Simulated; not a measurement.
Single-point calculation of Li$_{5}$NbO$_{5}$

The run: single-point calculation of Li$_{5}$NbO$_{5}$ (C2/m, 11 atoms in the cell). Method and program: DFT LDA, scalar-relativistic, plane waves, PAW, PAW set soft_1, no spin polarisation.

The structure derives from a Materials Project entry. Figures and captions count atoms from 1; the log counts them from 0 in places.

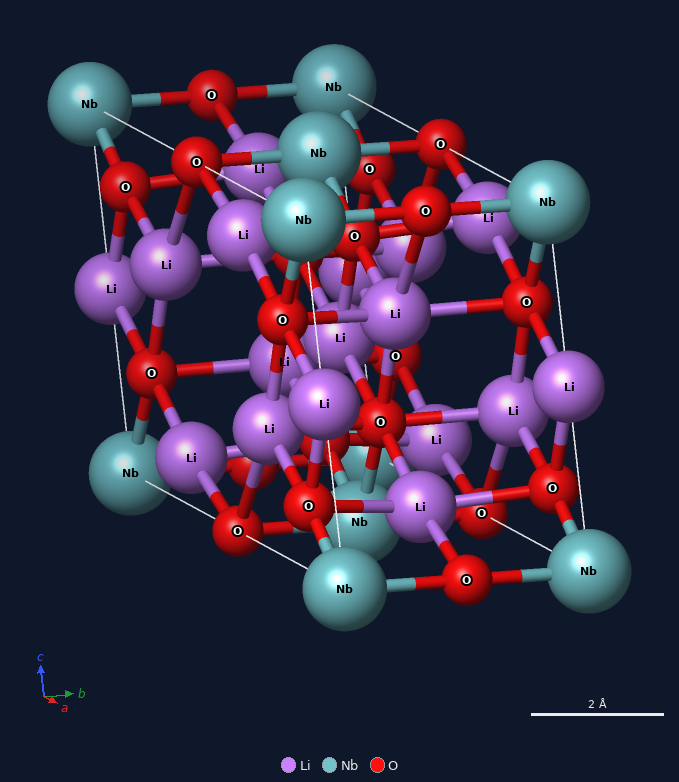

Fig. 1: The structure (ball-and-stick view of the cell 2 times as large as that of the calculation, set on its symmetry axes, seen slightly off an axis).

### Summary

```json
{"quantity": "outcome", "value": "converged"}
{"quantity": "space group (tolerance 0.01 Å)", "value": "C2/m (12)"}
{"quantity": "electrons treated", "value": "58"}
{"quantity": "free energy", "value": "−8240.2942 eV"}
{"quantity": "Fermi energy", "value": "6.975 eV"}
{"quantity": "gap on the k-point mesh", "value": "3.27 eV"}
{"quantity": "pressure", "value": "5.59 GPa"}
{"quantity": "largest force (length of the vector)", "value": "3.288 eV/Å"}
{"quantity": "hardware", "value": "4 threads of Arm Neoverse N1, 98 GiB of memory available, shared host"}
{"quantity": "wall time", "value": "10 s (CPU time 38 s)"}
{"quantity": "peak memory", "value": "0.57 GiB"}
```

### Notes

Warnings of the run: the PAW datasets were made with another functional.

### Input
```yaml
crystal:
  lattice:
    - [4.7458852382, -1.9845515187, 0.0017329617]
    - [4.7458852382, 1.9845515187, 0.0017329617]
    - [-1.8318186253, 0.0, 5.3957233115]
  atoms:
    - { symbol: Li, position: [0.7109411516, 0.7109411516, 0.3440026628] }
    - { symbol: Li, position: [0.6906897028, 0.6906897028, 0.8611561737] }
    - { symbol: Li, position: [0.0, 0.0, 0.5] }
    - { symbol: Li, position: [0.3093102972, 0.3093102972, 0.1388438263] }
    - { symbol: Li, position: [0.2890588484, 0.2890588484, 0.6559973372] }
    - { symbol: Nb, position: [0.0, 0.0, 0.0] }
    - { symbol: O, position: [0.8685316748, 0.8685316748, 0.183106859] }
    - { symbol: O, position: [0.8410908504, 0.8410908504, 0.6794328431] }
    - { symbol: O, position: [0.5, 0.5, 0.0] }
    - { symbol: O, position: [0.1589091496, 0.1589091496, 0.3205671569] }
    - { symbol: O, position: [0.1314683252, 0.1314683252, 0.816893141] }
basis:
  ecutwfc: 520.0
kpoints:
  mp_grid: { grid: [6, 6, 4] }
hamiltonian:
  xc: lda
  pseudopotentials: { kind: paw, paw: { folder: soft_1 } }
scf:
  occupations: { method: gaussian, width: 0.05 }
output:
  forces: true
  stress: true
  eigenvalues: true
  write_density: true
  write_potential: true
  elf: true
  volumetric_format: npy
```

Launch command:
```bash
dft run input.yaml --threads 4 --pin off --max-ram 8192MiB --backend cpu --events-out ev --progress --plain --runs-dir out
```

### Log
```
Warning: [file] the record states the generating functional pbe (its physics header spells it `PBE`), which answers neither for hamiltonian.xc's functional nor for the lda family's — results may be inconsistent (PPs are generated against a specific XC)
Warning: [file] the record states the generating functional pbe (its physics header spells it `PBE`), which answers neither for hamiltonian.xc's functional nor for the lda family's — results may be inconsistent (PPs are generated against a specific XC)
Warning: [file] the record states the generating functional pbe (its physics header spells it `PBE`), which answers neither for hamiltonian.xc's functional nor for the lda family's — results may be inconsistent (PPs are generated against a specific XC)
Engine: dft, aarch64-unknown-linux-gnu
Pseudopotentials: kind: paw
Pseudopotential: Li, paw, valence charge 3, recommended cutoff 420 eV (normal), [file]
Pseudopotential: Nb, paw, valence charge 13, recommended cutoff 420 eV (normal), [file]
Pseudopotential: O, paw, valence charge 6, recommended cutoff 420 eV (normal), [file]
Functional definition: SPW92
  exchange = slater_x
  correlation = pw_c
Crystal: 11 atoms, lattice volume = 101.651 Å³
Basis set: ecut = 520 eV, 2751 PW (Γ)
Bands: 40, of which v1, the nominal top of the filled ones, is band 29 counted from 1 (28 counted from 0)
Symmetry: 4 space group operations
Space group: C2/m (ITA 12), of the structure as read, at distance tolerance 4.7e-5 Å
k-points: 47 of 144
Non-local potential: Li, projectors of the file, l = 0: 3, l = 1: 2, l = 2: 1
Non-local potential: Nb, projectors of the file, l = 0: 3, l = 1: 2, l = 2: 2, l = 3: 1
Non-local potential: O, projectors of the file, l = 0: 2, l = 1: 2, l = 2: 1
PAW form: soft (Blöchl's): semilocal exchange-correlation on the pseudo side does not see the compensation charge
PAW frozen core: Nb, regenerated for the run's functional, and the local potential with it (the file was generated under x = pbe(κ = 0.804, μ = 0.2195149727645171), c = pbe(β = 0.06672455060314922))
PAW frozen core: O, regenerated for the run's functional, and the local potential with it (the file was generated under x = pbe(κ = 0.804, μ = 0.2195149727645171), c = pbe(β = 0.06672455060314922))
PAW one-centre angular grid: Li, 110 points (default); XC on 64 Gauss nodes
PAW one-centre angular grid: Nb, 590 points (default); XC on 64 Gauss nodes
PAW one-centre angular grid: O, 110 points (default); XC on 64 Gauss nodes
Initial density: superposition of atomic densities (chi_scale 0.1, normalization cell, long waves kept (reshape's long-wave potential 0.02 eV rms))
Initial wavefunctions: pseudopotential atomic-orbital guess
Functional: x = slater, c = lda
SCF iter   1: F=—  HF=-8241.781541 eV  |F-HF|=—  |Δ(HF+E_count)|=         —  Δρ=7.41e-2  dr2=6.48e0  ethr=3.10e-3  ⟨swp⟩=6.0  Hψ=8185  notcnv=0  defer=6
preconditioner: auto → Resta (q_TF=auto, 2.485 Å⁻¹)  ε∞=3.7  [insulator: Δε(μ)=4.429 eV  Ē_g=14.189 eV  σ=0.050 eV  W_gap=1.00  n_scr=24 (ndim 8)  ℏωp=23.3 eV  f_vac=0.000  D(μ)=0.00/eV (n_scr^D=0)  ε∞_Penn≈3.7]
SCF iter   2: F=—  HF=-8240.764878 eV  |F-HF|=—  |Δ(HF+E_count)|=    1.02e0  Δρ=3.81e-2  dr2=1.90e0  ethr=3.10e-3  ⟨swp⟩=2.7  Hψ=3220  notcnv=0  defer=324
SCF iter   3: F=—  HF=-8240.302988 eV  |F-HF|=—  |Δ(HF+E_count)|=   4.62e-1  Δρ=6.11e-3  dr2=7.32e-2  ethr=3.10e-3  ⟨swp⟩=2.0  Hψ=2441  notcnv=0  defer=324
SCF iter   4: F=—  HF=-8240.293079 eV  |F-HF|=—  |Δ(HF+E_count)|=   9.91e-3  Δρ=2.33e-3  dr2=1.15e-2  ethr=1.26e-4  ⟨swp⟩=2.3  Hψ=2573  notcnv=0  defer=315
SCF iter   5: F=—  HF=-8240.294079 eV  |F-HF|=—  |Δ(HF+E_count)|=   1.00e-3  Δρ=5.18e-4  dr2=3.80e-4  ethr=1.98e-5  ⟨swp⟩=2.0  Hψ=2446  notcnv=0  defer=315
SCF iter   6: F=—  HF=-8240.294176 eV  |F-HF|=—  |Δ(HF+E_count)|=   9.74e-5  Δρ=1.65e-4  dr2=2.82e-5  ethr=6.56e-7  ⟨swp⟩=2.0  Hψ=2334  notcnv=0  defer=315
SCF iter   7: F=—  HF=-8240.294174 eV  |F-HF|=—  |Δ(HF+E_count)|=   2.18e-6  Δρ=4.14e-5  dr2=1.98e-6  ethr=4.86e-8  ⟨swp⟩=2.0  Hψ=2392  notcnv=0  defer=315
SCF iter   8: F=—  HF=-8240.294174 eV  |F-HF|=—  |Δ(HF+E_count)|=   1.63e-7  Δρ=1.09e-5  dr2=1.13e-7  ethr=3.42e-9  ⟨swp⟩=2.0  Hψ=2311  notcnv=0  defer=315
SCF iter   9: F=-8240.294174 eV  HF=-8240.294174 eV  |F-HF|=7.79e-10  |Δ(HF+E_count)|=   1.11e-8  Δρ=1.45e-6  dr2=3.49e-9  ethr=1.72e-10  ⟨swp⟩=15.0  Hψ=13063  notcnv=0
SCF 1 converged in 9 iterations: F = -8240.294174 eV  dr2 = 3.49e-9
  greatest PAW one-centre occupation: 1.000 electrons in one spin orbital (limit 2), on the Li atom at site 2 (counted from 0), in its partial waves of l = 0
SCF converged after 9 iterations
Free energy (F): -8240.294174 eV
Harris-Foulkes:  -8240.294174 eV  (|F-HF|=7.79e-10)
Internal energy: -8240.294174 eV  (E = F + TS)
E sigma→0 (E₀):  -8240.294174 eV
Fermi energy:    6.975325 eV
--- Per-component energies (eV) ---
  E_band       = -622.752084
  E_kinetic    = 1311.920944
  E_local      = -3770.752222  (includes V_loc(G=0)·N_el)
  E_nonlocal   = 270.831218
  E_hartree    = 1355.655247
  E_xc         = -568.836532
  E_vxc        = -720.834561  (∫ρ·V_xc dr)
  E_paw        = -3840.434796  (= ΣΔE_a)
  E_vpaw       = -425.229436  (= ΣTr[D̂ρ^β])
  E_aug_tail   = 0.001469  (compensation charges beyond the density's cutoff)
  E_ewald      = -2999.589802
  E_core_change = 0.910301  (= ΣΔE_core)
  E_smearing   = -0.000000  (= −TS)
  E_closure    = 0.000000  (closes the sum)
  Σ components = -8240.294174   (vs F -8240.294174, Δ=0.00e0)
--- Forces (eV/Å), atoms counted from 1 ---
  atom   1  Li     0.08321614     0.00000000     0.04328191
  atom   2  Li    -0.10044825     0.00000000    -0.09556164
  atom   3  Li     0.00000000     0.00000000     0.00000000
  atom   4  Li     0.10044825     0.00000000     0.09556164
  atom   5  Li    -0.08321614     0.00000000    -0.04328191
  atom   6  Nb     0.00000000     0.00000000     0.00000000
  atom   7  O     -3.24924774     0.00000000     0.50273717
  atom   8  O     -0.73467642     0.00000000    -0.16080092
  atom   9  O      0.00000000     0.00000000     0.00000000
  atom  10  O      0.73467642     0.00000000     0.16080092
  atom  11  O      3.24924774     0.00000000    -0.50273717
  max |Σ_I F_I| component: 0.00e0 eV/Å
--- Stress (GPa, compression-positive) ---
       11.309510       0.000000      -3.999352
        0.000000       0.917141       0.000000
       -3.999352       0.000000       4.548164
  P = ⅓ Tr σ = 5.5916 GPa (55.916 kbar)
--- Band table (eV; the first three rows and the last of 47) ---
  k-point 0: bands = ["-48.5074", "-36.8832", "-36.8309", "-36.5414", "-36.2181", "-36.1755", "-25.1290", "-24.8133", "-24.7965", "-11.5721", "-11.1300", "-10.4426", "-9.9669", "-9.5384", "0.9462", "1.7471", "1.8159", "1.9241", "2.1416", "2.7882", "3.0983", "3.0984", "3.4627", "3.8059", "3.9502", "4.7450", "5.0596", "5.2249", "5.2616", "8.6073", "9.4150", "9.9045", "10.3166", "12.3714", "14.1853", "14.2414", "15.1653", "15.3024", "15.5549", "16.3289"]
  k-point 1: bands = ["-48.5073", "-36.8828", "-36.8312", "-36.5417", "-36.2187", "-36.1751", "-25.1281", "-24.8128", "-24.7965", "-11.5704", "-11.1367", "-10.4094", "-9.9537", "-9.6009", "0.8873", "1.6890", "1.8483", "2.1298", "2.4181", "2.8621", "3.0768", "3.1425", "3.6568", "3.7751", "3.8581", "4.6239", "4.6823", "4.8529", "5.1278", "8.8664", "9.4020", "10.1762", "10.4946", "12.3843", "13.6516", "14.2839", "15.3746", "15.4485", "15.8055", "16.2064"]
  k-point 2: bands = ["-48.5073", "-36.8823", "-36.8315", "-36.5419", "-36.2193", "-36.1746", "-25.1272", "-24.8123", "-24.7965", "-11.5691", "-11.1477", "-10.3154", "-10.0354", "-9.6241", "0.8038", "1.6219", "1.8715", "2.5189", "2.9265", "2.9692", "3.0843", "3.2700", "3.3255", "3.6301", "3.9530", "4.2506", "4.4027", "4.5743", "5.0383", "9.0990", "9.4002", "10.2742", "10.9566", "12.2709", "13.1759", "14.3528", "15.6205", "15.6325", "15.9953", "16.0012"]
  k-point 46: bands = ["-48.5072", "-36.8834", "-36.8312", "-36.5408", "-36.2208", "-36.1743", "-25.1271", "-24.8125", "-24.7969", "-11.5053", "-11.1014", "-10.5189", "-10.0228", "-9.5268", "1.0363", "1.8207", "2.1066", "2.2377", "2.2866", "2.4632", "3.0137", "3.0285", "3.4121", "3.8521", "4.1530", "4.5105", "4.7125", "4.7671", "5.1607", "8.7161", "9.1748", "10.1647", "11.4544", "12.2210", "12.7833", "14.4710", "15.1518", "15.9346", "16.0685", "16.0981"]
```

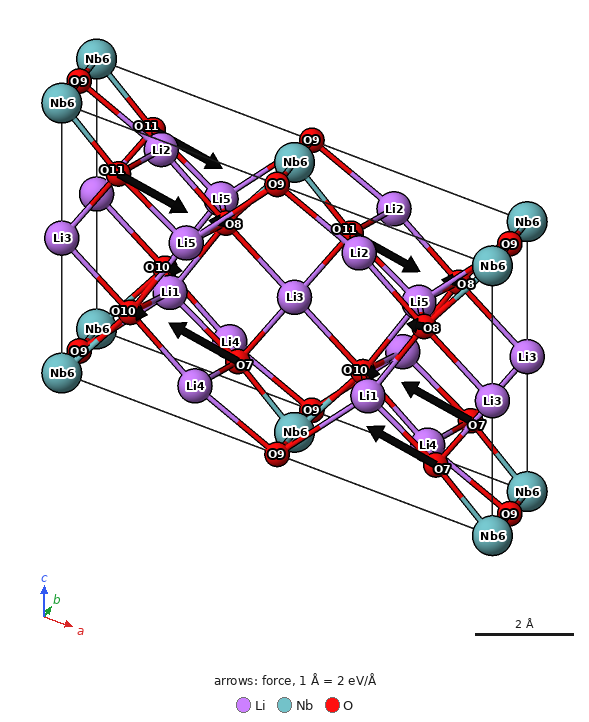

Fig. 2: Forces on the atoms as black arrows (ball-and-stick view of the cell 2 times as large as that of the calculation, set on its symmetry axes, seen slightly off an axis; atoms are numbered from 1 in the order of the input); the smallest are left out. The largest act on O7, O11 (3.29 eV/Å). The geometry is not a stationary point of this energy.

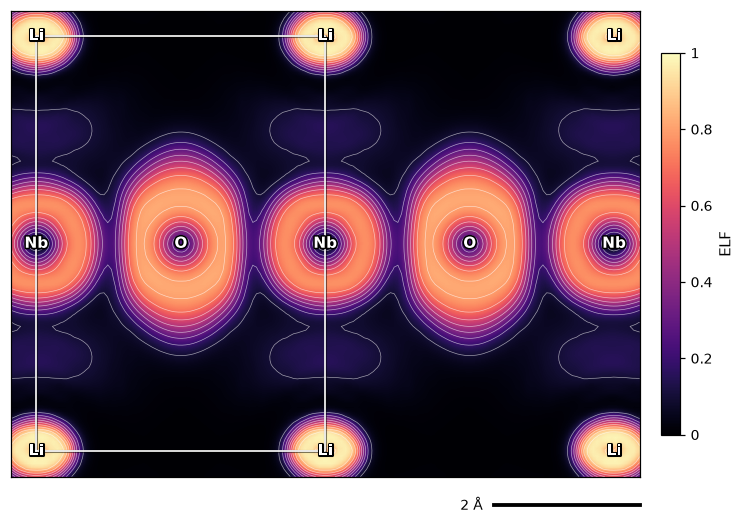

Fig. 3: ELF on the (100) plane of the conventional cell. Atoms in the plane: Li, Nb and O. Nb–O (1.98 Å): the ELF peaks at about 0.80 in the valence shell of O, 0.6 Å from its nucleus, and drops to about 0.25 between the two atoms. The strong features right at Li and Nb lie inside the PAW spheres (semicore, d or f shells) and say nothing about bonding. Core electrons are frozen (PAW), so the fields are smoothed inside the atomic spheres.

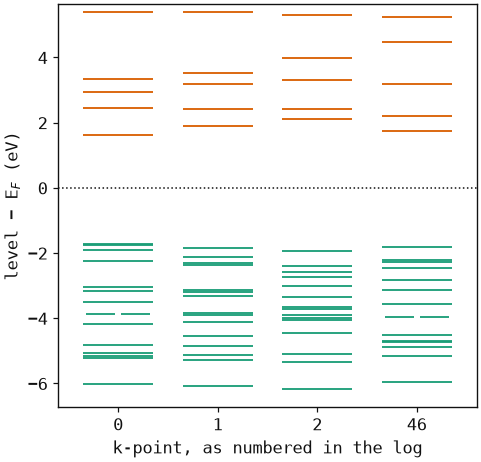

Fig. 4: Kohn–Sham levels near the Fermi level (dotted) at the few k-points that the log prints; levels within 0.02 eV of each other stand side by side. Among these points the highest filled and lowest empty levels are 3.35 eV apart; the gap on the full mesh, 3.27 eV, has an edge at a point that isn't printed.
